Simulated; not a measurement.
# Br_i (9-fold void) in SrBr2 (Pnma), charge 0

Aim: the structure, spin and electronic states of Br_i (9-fold void) in SrBr2 (Pnma) with charge 0. The model is a cell of 48 host atoms with 1 Br put in.

Main program and level: unnamed code; plane-wave PAW DFT, PBEsol; relaxation and single points of a defect supercell.

## (1) The structure

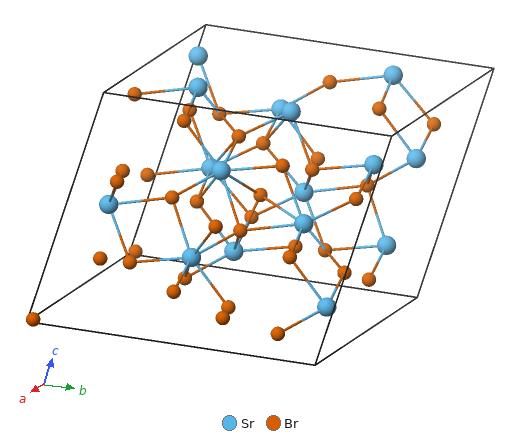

The starting structure, seen slightly off an axis (strontium blue, bromine orange). Bonds to atoms that aren't drawn are left out. Some periodic images of atoms are drawn too.

The cell holds 49 atoms: 16 Sr and 33 Br. Cell: a = 14.399 Å, b = 14.399 Å, c = 14.399 Å, α = 77.5°, β = 142.0°, γ = 115.3°. It derives from SrBr2 (space group Pnma). Nearest the centre at fractional (0.560, 0.608, 0.298): Br49 at 0.00 Å, Br46 at 3.05 Å, Br48 at 3.05 Å, Sr8 at 3.07 Å, Sr6 at 3.07 Å, Br18 at 3.09 Å, Br20 at 3.09 Å, Br36 at 3.14 Å.

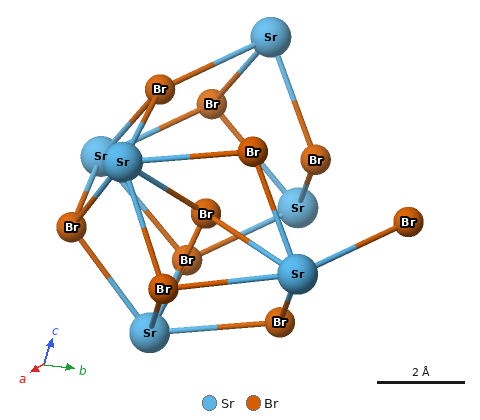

The atoms within 5 Å of the centre.

Screening for the image-charge correction: ε∞ = (3.26, 3.26, 3.29), ε0 = (6.43, 6.55, 6.35), computed on the host (DFPT, PBEsol).

The cell's shortest repeat is 9.4 Å.

Spin is on, and the cell's moment is fixed at 1 μB.

## (2) Geometry, PBEsol

The atoms start from small random displacements, which break the site symmetry. Forces are taken at the zone centre alone. The electron count is odd, so at least one spin is unpaired; this run locks the moment at 1 μB.

The input, q0_M1.relax/input.yaml:

```yaml
crystal:
  lattice:
    - [-11.22793369, 4.68531584, 7.70129138]
    - [11.22793369, -4.68531584, 7.70129138]
    - [11.22793369, 4.68531584, -7.70129138]
  atoms:
    - { symbol: Sr, position: [0.19314351, 0.48405611, 0.5409126] }
    - { symbol: Sr, position: [0.19314351, 0.98405611, 0.0409126] }
    - { symbol: Sr, position: [0.69314351, 0.48405611, 0.0409126] }
    - { symbol: Sr, position: [0.69314351, 0.98405611, 0.5409126] }
    - { symbol: Sr, position: [0.30685649, 0.01594389, 0.4590874] }
    - { symbol: Sr, position: [0.30685649, 0.51594389, 0.9590874] }
    - { symbol: Sr, position: [0.80685649, 0.01594389, 0.9590874] }
    - { symbol: Sr, position: [0.80685649, 0.51594389, 0.4590874] }
    - { symbol: Sr, position: [0.30685649, 0.3477691, 0.2909126] }
    - { symbol: Sr, position: [0.30685649, 0.8477691, 0.7909126] }
    - { symbol: Sr, position: [0.80685649, 0.3477691, 0.7909126] }
    - { symbol: Sr, position: [0.80685649, 0.8477691, 0.2909126] }
    - { symbol: Sr, position: [0.19314351, 0.1522309, 0.7090874] }
    - { symbol: Sr, position: [0.19314351, 0.6522309, 0.2090874] }
    - { symbol: Sr, position: [0.69314351, 0.1522309, 0.2090874] }
    - { symbol: Sr, position: [0.69314351, 0.6522309, 0.7090874] }
    - { symbol: Br, position: [0.18381486, 0.00404353, 0.57022866] }
    - { symbol: Br, position: [0.18381486, 0.50404353, 0.07022866] }
    - { symbol: Br, position: [0.68381486, 0.00404353, 0.07022866] }
    - { symbol: Br, position: [0.68381486, 0.50404353, 0.57022866] }
    - { symbol: Br, position: [0.31618514, 0.49595647, 0.42977134] }
    - { symbol: Br, position: [0.31618514, 0.99595647, 0.92977134] }
    - { symbol: Br, position: [0.81618514, 0.49595647, 0.92977134] }
    - { symbol: Br, position: [0.81618514, 0.99595647, 0.42977134] }
    - { symbol: Br, position: [0.43496166, 0.37241774, 0.18745608] }
    - { symbol: Br, position: [0.43496166, 0.87241774, 0.68745608] }
    - { symbol: Br, position: [0.93496166, 0.37241774, 0.68745608] }
    - { symbol: Br, position: [0.93496166, 0.87241774, 0.18745608] }
    - { symbol: Br, position: [0.18381486, 0.1135862, 0.17977134] }
    - { symbol: Br, position: [0.18381486, 0.6135862, 0.67977134] }
    - { symbol: Br, position: [0.68381486, 0.1135862, 0.67977134] }
    - { symbol: Br, position: [0.68381486, 0.6135862, 0.17977134] }
    - { symbol: Br, position: [0.06503834, 0.25249442, 0.43745608] }
    - { symbol: Br, position: [0.06503834, 0.75249442, 0.93745608] }
    - { symbol: Br, position: [0.56503834, 0.25249442, 0.93745608] }
    - { symbol: Br, position: [0.56503834, 0.75249442, 0.43745608] }
    - { symbol: Br, position: [0.06503834, 0.12758226, 0.81254392] }
    - { symbol: Br, position: [0.06503834, 0.62758226, 0.31254392] }
    - { symbol: Br, position: [0.56503834, 0.12758226, 0.31254392] }
    - { symbol: Br, position: [0.56503834, 0.62758226, 0.81254392] }
    - { symbol: Br, position: [0.31618514, 0.3864138, 0.82022866] }
    - { symbol: Br, position: [0.31618514, 0.8864138, 0.32022866] }
    - { symbol: Br, position: [0.81618514, 0.3864138, 0.32022866] }
    - { symbol: Br, position: [0.81618514, 0.8864138, 0.82022866] }
    - { symbol: Br, position: [0.43496166, 0.24750558, 0.56254392] }
    - { symbol: Br, position: [0.43496166, 0.74750558, 0.06254392] }
    - { symbol: Br, position: [0.93496166, 0.24750558, 0.06254392] }
    - { symbol: Br, position: [0.93496166, 0.74750558, 0.56254392] }
  supercell: [1, 1, 1]
  defects:
    - { interstitial: { symbol: Br, position: [0.560456, 0.60816, 0.297704] } }
basis:
  ecutwfc: 420
  xc_grid: 2
hamiltonian:
  xc: pbesol
kpoints:
  mp_grid: { grid: [1, 1, 1] }
magnetization:
  spin_polarized: true
  initial_magnetization: 1
  spin_locking: { lock_magnetization: hard }
scf:
  occupations: { method: fixed }
  max_iter: 80
output:
  forces: true
  charged_corrections: { epsilon: [3.26, 3.26, 3.29], static_epsilon: [6.43, 6.55, 6.35] }
relax:
  f_tol: 0.03
  max_steps: 80
  random_displacement: { seed: 417 }
checkpoint:
  write: "../q0_M1.relax.run"
  compress: false
  write_wavefunctions: true
  write_every: 100000
```

Started as:

```bash
dft run input.yaml --threads 4 --pin off --max-ram 6594MiB --backend cpu --events-out ev --progress --plain --runs-dir out
```

Numbers of over 12 decimals in the logs are rounded to 6 here.

Output:

```text
[... repeated set-up lines and file paths are left out, and long positions are rounded to six places ...]
Engine: dft, aarch64-unknown-linux-gnu
Pseudopotentials: kind: paw
Pseudopotential: Sr, paw, valence charge 10, recommended cutoff 420 eV (normal), Sr.paw
Pseudopotential: Br, paw, valence charge 7, recommended cutoff 420 eV (normal), Br.paw
Functional definition: PBEsol
  exchange = pbesol_x
  correlation = pbesol_c
Crystal: 49 atoms, lattice volume = 1620.549 Å³
Basis set: ecut = 420 eV, 31671 PW (Γ), exchange–correlation on 200×200×200 points (8 copies of the dense FFT grid, shifted against one another)
Bands: 245, of which v1, the nominal top of the filled ones, is band 196 counted from 1 (195 counted from 0)
Symmetry: 1 space group operations
k-points: 1
Non-local potential: Sr, projectors of the file, l = 0: 3, l = 1: 2, l = 2: 2
Non-local potential: Br, projectors of the file, l = 0: 2, l = 1: 2, l = 2: 2
PAW form: soft (Blöchl's): semilocal exchange-correlation on the pseudo side does not see the compensation charge
PAW frozen core: Sr, regenerated for the run's functional, and the local potential with it (the file was generated under x = pbe(κ = 0.804, μ = 0.219515), c = pbe(β = 0.066725))
PAW frozen core: Br, regenerated for the run's functional, and the local potential with it (the file was generated under x = pbe(κ = 0.804, μ = 0.219515), c = pbe(β = 0.066725))
PAW one-centre angular grid: Sr, 110 points (default); XC on 64 Gauss nodes
PAW one-centre angular grid: Br, 110 points (default); XC on 64 Gauss nodes
Initial density: superposition of atomic densities (chi_scale 0.1, normalization cell, long waves kept (reshape's long-wave potential 0.18 eV rms))
Starting moments: Σ|m| = 1 μB on 49 of 49 sites
Initial wavefunctions: pseudopotential atomic-orbital guess
Functional: x = pbesol(κ = 0.804, μ = 0.123457), c = pbesol(β = 0.046)
SCF iter   1: F=—  HF=-146302.979065 eV  |F-HF|=—  |Δ(HF+E_count)|=         —  Δρ=2.02e-2 (↑1.88e-2 ↓2.02e-2)  dr2=6.64e1  dr2_m=1.29e-1  M=1.000 μB ∫|m|=1.038 μB  β_m=0.30  ethr=3.10e-3  ⟨swp⟩=9.0  Hψ=2262  notcnv=0  defer=98
preconditioner: auto → Resta (q_TF=auto, 2.153 Å⁻¹)  ε∞=5.1  [insulator: Δε(μ)=0.476 eV  Ē_g=6.431 eV  n_scr=264 (ndim 8)  ℏωp=13.0 eV  f_vac=0.012  ε∞_Penn≈5.1]
spin=Collinear: Resta preconditioning applied to the charge; magnetization (m = ρ↑ − ρ↓) channel mixes plain (no charge-response kernel on spin).
SCF iter   2: F=—  HF=-146290.029008 eV  |F-HF|=—  |Δ(HF+E_count)|=    1.30e1  Δρ=1.28e-2 (↑1.20e-2 ↓1.28e-2)  dr2=2.84e1  dr2_m=6.77e-2  M=1.000 μB ∫|m|=1.104 μB  β_m=0.56  ethr=3.10e-3  ⟨swp⟩=4.5  Hψ=777  notcnv=0  defer=94
SCF iter   3: F=—  HF=-146279.940660 eV  |F-HF|=—  |Δ(HF+E_count)|=    1.01e1  Δρ=3.28e-3 (↑3.17e-3 ↓3.28e-3)  dr2=1.52e0  dr2_m=3.63e-3  M=1.000 μB ∫|m|=1.095 μB  β_m=0.77  ethr=3.10e-3  ⟨swp⟩=6.0  Hψ=899  notcnv=0  defer=95
SCF iter   4: F=—  HF=-146279.725269 eV  |F-HF|=—  |Δ(HF+E_count)|=   2.15e-1  Δρ=1.51e-3 (↑1.19e-3 ↓1.51e-3)  dr2=1.99e-1  dr2_m=2.29e-3  M=1.000 μB ∫|m|=1.101 μB  β_m=0.82  ethr=3.89e-4  ⟨swp⟩=6.0  Hψ=1335  notcnv=0  defer=95
SCF iter   5: F=—  HF=-146279.746031 eV  |F-HF|=—  |Δ(HF+E_count)|=   2.08e-2  Δρ=5.53e-4 (↑3.85e-4 ↓5.53e-4)  dr2=2.52e-2  dr2_m=4.91e-4  M=1.000 μB ∫|m|=1.095 μB  β_m=0.87  ethr=5.08e-5  ⟨swp⟩=3.5  Hψ=678  notcnv=0  defer=95
SCF iter   6: F=—  HF=-146279.760699 eV  |F-HF|=—  |Δ(HF+E_count)|=   1.47e-2  Δρ=3.26e-4 (↑1.77e-4 ↓3.26e-4)  dr2=6.37e-3  dr2_m=2.53e-4  M=1.000 μB ∫|m|=1.089 μB  β_m=0.94  ethr=6.45e-6  ⟨swp⟩=4.5  Hψ=665  notcnv=0  defer=95
SCF iter   7: F=—  HF=-146279.768282 eV  |F-HF|=—  |Δ(HF+E_count)|=   7.58e-3  Δρ=9.71e-5 (↑5.15e-5 ↓9.71e-5)  dr2=5.01e-4  dr2_m=2.14e-5  M=1.000 μB ∫|m|=1.087 μB  β_m=0.94  ethr=1.63e-6  ⟨swp⟩=3.5  Hψ=745  notcnv=0  defer=95
SCF iter   8: F=—  HF=-146279.769268 eV  |F-HF|=—  |Δ(HF+E_count)|=   9.86e-4  Δρ=3.90e-5 (↑2.11e-5 ↓3.90e-5)  dr2=8.09e-5  dr2_m=3.40e-6  M=1.000 μB ∫|m|=1.087 μB  β_m=0.97  ethr=1.28e-7  ⟨swp⟩=2.5  Hψ=675  notcnv=0  defer=95
SCF iter   9: F=—  HF=-146279.769435 eV  |F-HF|=—  |Δ(HF+E_count)|=   1.67e-4  Δρ=1.67e-5 (↑7.49e-6 ↓1.67e-5)  dr2=1.22e-5  dr2_m=6.91e-7  M=1.000 μB ∫|m|=1.087 μB  β_m=0.94  ethr=5.75e-9  ⟨swp⟩=5.0  Hψ=1580  notcnv=0
SCF iter  10: F=-146279.769451 eV  HF=-146279.769450 eV  |F-HF|=1.08e-6  |Δ(HF+E_count)|=   1.50e-5  Δρ=3.74e-6 (↑2.45e-6 ↓3.74e-6)  dr2=8.55e-7  dr2_m=2.70e-8  M=1.000 μB ∫|m|=1.087 μB  ethr=3.12e-9  ⟨swp⟩=4.0  Hψ=1255  notcnv=0
SCF 1 converged in 10 iterations: F = -146279.769451 eV  dr2 = 8.55e-7
  greatest PAW one-centre occupation: 0.986 electrons in one spin orbital (limit 2), on the Sr atom at site 9 (counted from 0), in its partial waves of l = 0
relax step   1: F+E_penalty+E_count = -146279.76945125 eV  Δ(F+E_penalty+E_count) = +0.000e0 eV  max|allowed force component| = 6.182e-1 eV/Å  Δτ_max = 0.0000 Å  (10 SCF iters, dr2 threshold 2.25e-5 eV, accepted)
[... the SCF cycles and remarks between the steps are left out from here to the last step ...]
relax step   2: F+E_penalty+E_count = -146280.32761612 eV  Δ(F+E_penalty+E_count) = -5.582e-1 eV  max|allowed force component| = 2.335e-1 eV/Å  Δτ_max = 0.1957 Å  (7 SCF iters, dr2 threshold 2.39e-5 eV, accepted)
relax step   3: F+E_penalty+E_count = -146280.41417316 eV  Δ(F+E_penalty+E_count) = -8.656e-2 eV  max|allowed force component| = 1.732e-1 eV/Å  Δτ_max = 0.2000 Å  (7 SCF iters, dr2 threshold 3.41e-6 eV, accepted)
relax step   4: F+E_penalty+E_count = -146280.44274045 eV  Δ(F+E_penalty+E_count) = -2.857e-2 eV  max|allowed force component| = 1.073e-1 eV/Å  Δτ_max = 0.0812 Å  (7 SCF iters, dr2 threshold 4.28e-6 eV, accepted)
relax step   5: F+E_penalty+E_count = -146280.45257904 eV  Δ(F+E_penalty+E_count) = -9.839e-3 eV  max|allowed force component| = 6.126e-2 eV/Å  Δτ_max = 0.0312 Å  (5 SCF iters, dr2 threshold 4.41e-6 eV, accepted)
relax step   6: F+E_penalty+E_count = -146280.45427059 eV  Δ(F+E_penalty+E_count) = -1.692e-3 eV  max|allowed force component| = 8.853e-2 eV/Å  Δτ_max = 0.0906 Å  (7 SCF iters, dr2 threshold 1.22e-6 eV, accepted)
relax step   7: F+E_penalty+E_count = -146280.45793886 eV  Δ(F+E_penalty+E_count) = -3.668e-3 eV  max|allowed force component| = 1.832e-2 eV/Å  Δτ_max = 0.0438 Å  (6 SCF iters, dr2 threshold 2.56e-6 eV, accepted)
iter 1 solved again at ethr=2.01e-11 eV; its pass at ethr=3.10e-3 eV (dr2=7.86e-8 eV) is discarded
SCF iter   1: F=—  HF=-146280.457939 eV  |F-HF|=—  |Δ(HF+E_count)|=         —  Δρ=1.06e-6 (↑8.36e-7 ↓1.06e-6)  dr2=7.88e-8  dr2_m=2.64e-9  M=1.000 μB ∫|m|=1.082 μB  β_m=0.30  ethr=2.01e-11  ⟨swp⟩=1.0  Hψ=1196  notcnv=0  defer=95
iter 2 did not close the SCF: its close was put off for a magnetic moment that had not settled (scf_convergence_deferred on its scf_iter line)
SCF iter   2: F=-146280.457939 eV  HF=-146280.457939 eV  |F-HF|=3.61e-8  |Δ(HF+E_count)|=   1.80e-8  Δρ=6.76e-7 (↑6.19e-7 ↓6.76e-7)  dr2=3.37e-8  dr2_m=1.02e-9  M=1.000 μB ∫|m|=1.082 μB  β_m=0.56  ethr=2.01e-11  ⟨swp⟩=3.0  Hψ=1184  notcnv=0
SCF iter   3: F=-146280.457939 eV  HF=-146280.457939 eV  |F-HF|=8.24e-9  |Δ(HF+E_count)|=   3.69e-8  Δρ=2.29e-7 (↑2.21e-7 ↓2.29e-7)  dr2=5.43e-9  dr2_m=7.84e-11  M=1.000 μB ∫|m|=1.082 μB  ethr=8.62e-12  ⟨swp⟩=2.0  Hψ=1259  notcnv=0
SCF 8 converged in 3 iterations: F = -146280.457939 eV  dr2 = 5.43e-9
relax step   8: F+E_penalty+E_count = -146280.45793889 eV  Δ(F+E_penalty+E_count) = -3.070e-8 eV  max|allowed force component| = 1.837e-2 eV/Å  Δτ_max = 0.0000 Å  (3 SCF iters, accepted)
NSCF: frozen V_eff on 1 k-points
the band table was solved once a step of the walk had ended and its energy, with any forces and stress, was formed, with the checks that follow a solve (2670 applications of the Hamiltonian). They found nothing against the state; [...]
SCF converged after 3 iterations
Magnetization: 1.0000 μB (196.0000 up, 195.0000 down)
Absolute magnetization: 1.0653 μB (∫|ρ↑−ρ↓|, with the PAW one-centre terms)
Spin contamination: 0.0014 ħ² per cell (⟨S²⟩ above its minimum at these occupations)
Per-site moments (μB) at R_I (Å): [(4.986598692199057e-5, 1.250962), (2.782125542577808e-5, 1.250734), (4.14527843634783e-5, 1.258111), [... 46 left out ...]
Free energy (F): -146280.457939 eV
Harris-Foulkes:  -146280.457939 eV  (|F-HF|=8.24e-9)
Internal energy: -146280.457939 eV  (E = F + TS)
E sigma→0 (E₀):  -146280.457939 eV
Fermi energy:    3.291831 (↑ 3.291831, ↓ 3.156526) eV
--- Per-component energies (eV) ---
  E_band       = -2445.480887
  E_kinetic    = 8347.115758
  E_local      = -19498.689966  (includes V_loc(G=0)·N_el)
  E_nonlocal   = 5584.102884
  E_hartree    = 5106.106125
  E_xc         = -11399.675165
  E_vxc        = -6039.499174  (∫ρ·V_xc dr)
  E_paw        = -115004.996131  (= ΣΔE_a)
  E_vpaw       = -1050.722758  (= ΣTr[D̂ρ^β])
  E_aug_tail   = -0.000025  (compensation charges beyond the density's cutoff)
  E_ewald      = -19419.615898
  E_core_change = 5.194480  (= ΣΔE_core)
  E_smearing   = -0.000000  (= −TS)
  E_closure    = 0.000000  (closes the sum)
  Σ components = -146280.457939   (vs F -146280.457939, Δ=0.00e0)
--- Forces (eV/Å), atoms counted from 1 ---
  atom   1  Sr     0.00297627     0.00051308     0.00472362
  atom   2  Sr     0.00116903    -0.00200879    -0.00110654
  [... 3 atoms left out ...]
  atom   6  Sr    -0.00640485    -0.00007396     0.00185647
  [... 1 atom left out ...]
  atom   8  Sr    -0.00270367    -0.00166723     0.00346838
  [... 9 atoms left out ...]
  atom  18  Br    -0.00122011     0.00046995    -0.00217296
  [... 1 atom left out ...]
  atom  20  Br    -0.00343094    -0.00335417     0.00092443
  [... 4 atoms left out ...]
  atom  25  Br     0.00166467     0.00034462     0.00627328
  [... 6 atoms left out ...]
  atom  32  Br    -0.00297698    -0.00016542     0.00441824
  [... 3 atoms left out ...]
  atom  36  Br    -0.01348114     0.00109034     0.00284494
  [... 9 atoms left out ...]
  atom  46  Br     0.00556151    -0.00317558     0.00336238
  [... 1 atom left out ...]
  atom  48  Br     0.00360766     0.00490662     0.00206918
  atom  49  Br     0.01836812     0.00134018     0.00136751
  max |Σ_I F_I| component: 3.93e-5 eV/Å
--- Band table (eV) ---
  k-point 0 ↑: bands = ["-30.3202", "-30.2733", "-30.1979", "-30.1853", [... 237 left out ...] "9.6129", "9.6207", "9.6949", "9.7030"]
  k-point 0 ↓: bands = ["-30.3206", "-30.2713", "-30.1979", "-30.1852", [... 237 left out ...] "9.6186", "9.6250", "9.6956", "9.7099"]
--- Relaxed structure (8 steps of the walk, 8 accepted, 0 SCFs on fresh bases) ---
  F+E_penalty+E_count = -146280.45793889 eV   max|allowed force component| = 1.837e-2 eV/Å
  atoms:
    - { symbol: Sr, position: [0.194014, 0.485693, 0.542553] }
    - { symbol: Sr, position: [0.194800, 0.983784, 0.040002] }
    [... 3 atoms left out ...]
    - { symbol: Sr, position: [0.303615, 0.522539, 0.955917] }
    [... 1 atom left out ...]
    - { symbol: Sr, position: [0.817626, 0.522462, 0.469939] }
    [... 9 atoms left out ...]
    - { symbol: Br, position: [0.141146, 0.495693, 0.040102] }
    [... 1 atom left out ...]
    - { symbol: Br, position: [0.706573, 0.495673, 0.605609] }
    [... 4 atoms left out ...]
    - { symbol: Br, position: [0.432182, 0.364705, 0.183442] }
    [... 6 atoms left out ...]
    - { symbol: Br, position: [0.687956, 0.615475, 0.178503] }
    [... 3 atoms left out ...]
    - { symbol: Br, position: [0.564404, 0.750714, 0.436950] }
    [... 9 atoms left out ...]
    - { symbol: Br, position: [0.432982, 0.757152, 0.054778] }
    [... 1 atom left out ...]
    - { symbol: Br, position: [0.953177, 0.757192, 0.574962] }
    - { symbol: Br, position: [0.535685, 0.578803, 0.294157] }
```

It took 2.5 min on 4 threads of Arm Neoverse V1, shared host; peak memory 2.7 GiB.

Relaxation path:

```csv
step,energy less that of the first step (eV),largest force component (eV/Å)
1,0.0000,0.6182
2,-0.5582,0.2335
3,-0.6447,0.1732
4,-0.6733,0.1073
5,-0.6831,0.0613
6,-0.6848,0.0885
7,-0.6885,0.0183
8,-0.6885,0.0184
```

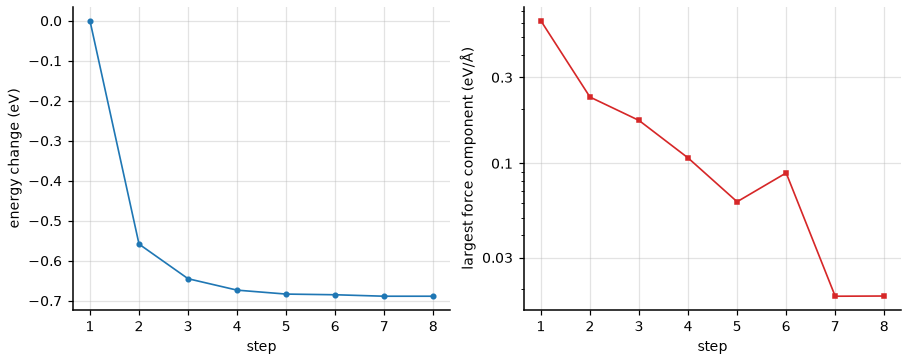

Energy and largest force along the relaxation.

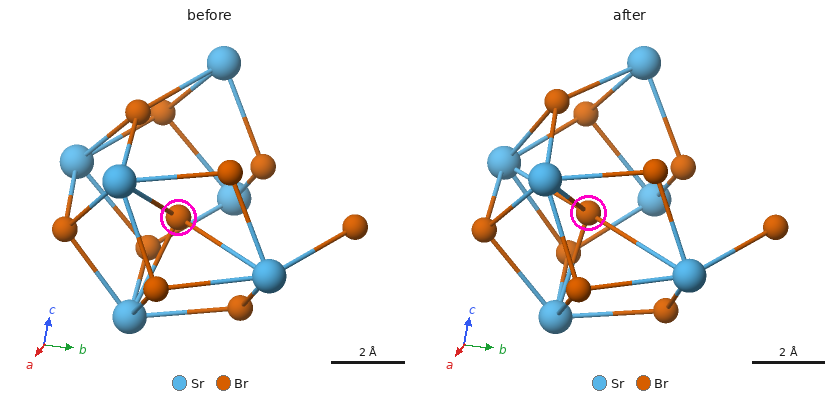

Before and after: the atoms that start within 5 Å of the centre. Br49, which moves most, is ringed if it is among them.

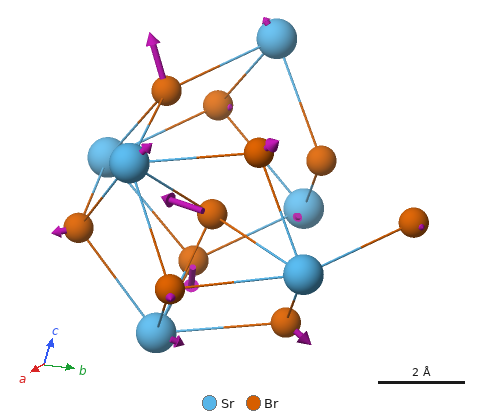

Displacements in the relaxation from the typed sites near the centre, exaggerated, the mean shift taken out; the longest in the cell stands for 0.40 Å.

The atoms that moved most (Å, from the sites as typed, ahead of the random displacement, the mean shift of all atoms taken out):

| atom | dx | dy | dz | length |
| --- | --- | --- | --- | --- |
| Br49 | -0.090 | 0.001 | -0.391 | 0.401 |
| Br20 | 0.049 | 0.307 | -0.163 | 0.351 |
| Br18 | 0.048 | -0.306 | -0.162 | 0.350 |
| Sr11 | -0.043 | 0.000 | -0.211 | 0.215 |
| Br46 | 0.045 | -0.095 | 0.118 | 0.158 |
| Br48 | 0.045 | 0.094 | 0.118 | 0.158 |
| Sr10 | -0.004 | 0.000 | 0.142 | 0.142 |
| Sr9 | 0.064 | 0.000 | 0.100 | 0.119 |

The largest force component ends at 0.0184 eV/Å, within the tolerance of 0.03 eV/Å. The energy fell by 0.69 eV, counted from the randomly displaced start.

Neighbours of Br49 at the end:

| atom | distance (Å) |
| --- | --- |
| Br25 | 2.952 |
| Sr6 | 3.045 |
| Sr8 | 3.046 |
| Br18 | 3.225 |
| Br20 | 3.225 |
| Br36 | 3.242 |
| Sr9 | 3.416 |
| Br48 | 3.470 |
| Br46 | 3.471 |
| Br32 | 3.499 |

[end of part 1 of 2]

[Logs are printed without paths, hosts, clocks, repeated set-up lines and the standing remarks that a program may print on its own settings, such as how far it seeks lower states.]

[Hosts, paths, dates, database ids (printed as entryN), source tags and the programs' standing remarks are cut or masked in the printed files.]

[A defect's name tells the site on which it was built; relaxed atoms can leave that site.]

[For some hosts the program warned that the k-mesh of the response run may be too coarse for force constants and the static dielectric constant; such warnings are not shown here.]
